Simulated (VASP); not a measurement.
# Structure of SnSb₂Te₄

SnSb₂Te₄ (space group R3̄m, No. 166), a = 4.260 Å and c = 39.948 Å. This is the relaxed structure, by PBEsol with D3(BJ) dispersion in VASP.

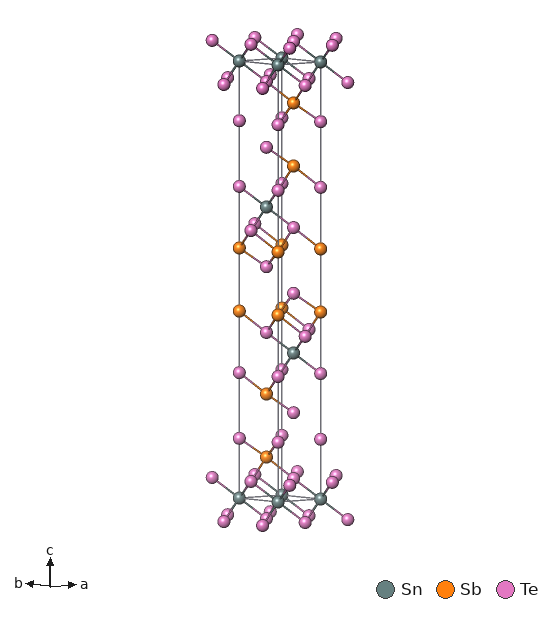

The frame is the conventional cell. Atoms beyond the cell are drawn where they complete the neighbours of those inside.

## Questions

1. By how many Te atoms is Sn surrounded, and in which shape?
2. And seen from Sb: to which atoms is it bound?

## Answers

1. Six Te, at the corners of an octahedron, 3.08 Å away.
2. To six Te.

Cost of the run (VASP, cell relaxation, PBEsol+D3(BJ), SnSb2Te4, 7 atoms, k-mesh 8×8×8, cutoff 450 eV): 9.4 min of wall time on 8 MPI ranks of Intel Xeon 6975P-C (Granite Rapids), shared host.
